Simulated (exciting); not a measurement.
Consider SrClF, space group P4/nmm.

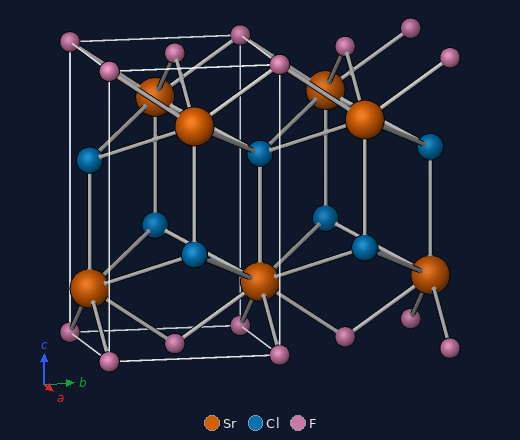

The structure (strontium orange, chlorine blue, fluorine pink). 1×2×1 cells are drawn. Some periodic images of atoms are drawn too.

```xyz
6
Lattice="4.1259 0.0000 0.0000 0.0000 4.1259 0.0000 0.0000 0.0000 6.9579" Properties=species:S:1:pos:R:3 pbc="T T T"
Sr    0.0000    2.0629    5.5559
Sr    2.0629    0.0000    1.4020
Cl    0.0000    2.0629    2.4847
Cl    2.0629    0.0000    4.4732
F     2.0629    2.0629    0.0000
F     0.0000    0.0000    0.0000
```

Absorber: atom 5, with 4 Sr at 2.49 Å (tetrahedral, site symmetry -4m2). Method: exciting, all-electron LAPW+lo, LDA, exchange and screened direct term (singlet BSE), 3×3×2 shifted k points, 50 conduction bands, |G+q| up to 3 bohr⁻¹, full RPA screening with nempty = 83, Lorentzian half width 0.45 eV.

Predict the F K near-edge structure at this level.

Bound core exciton? Yes on this mesh: the first bright state (over 5 % of the brightest) lies at -0.64 eV from the Kohn–Sham onset and at -1.01 eV from the lowest bare transition of its own mesh; weaker or dark states reach down to -1.06 eV. Maxima (height): -0.1 eV (1.00), 2.8 eV (0.26), 5.2 eV (0.27) and 12.3 eV (0.17).

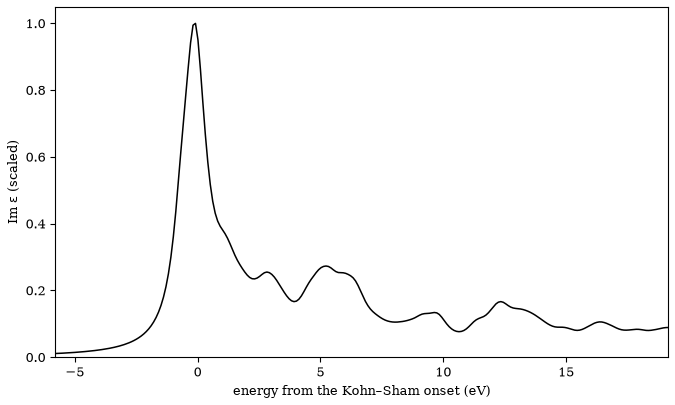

Energy from the Kohn–Sham onset, core level to the lowest empty state found on the meshes used; Im ε in relative units.

With 18 k points the binding energies are rough, and fine structure above the first lines is partly noise of the mesh. Exchange and the short-range direct term aren't converged in the kernel cutoff. The zero comes from the unshifted 4×4×2 ground-state mesh; it is exact only where the band minimum lies on that mesh. The structure is a published determination, not relaxed.

Wall times in the study that this comes from, which may hold more runs than are used here (exciting, LDA, LAPW, SrClF, 6 atoms), all on 4 MPI ranks of Intel Xeon at 2.50GHz (Skylake/Cascade Lake), shared host:

| run | k-mesh | empty bands | runs | wall time |
| --- | --- | --- | --- | --- |
| SCF | 4×4×2 | – | 2 | 87 to 93 s each |
| core-level BSE | 3×3×2 | 50 | 1 | 23 min |

Each time is that of one step. Some steps read the files of earlier runs, which need not all be listed here.

[Banner, clock and machine lines of the logs are left out without a mark of their own.]

[Logs are printed without paths, hosts, clocks, repeated set-up lines and the standing remarks that a program may print on its own settings, such as how far it seeks lower states.]

[Hosts, paths, dates, database ids (printed as entryN), source tags and the programs' standing remarks are cut or masked in the printed files.]
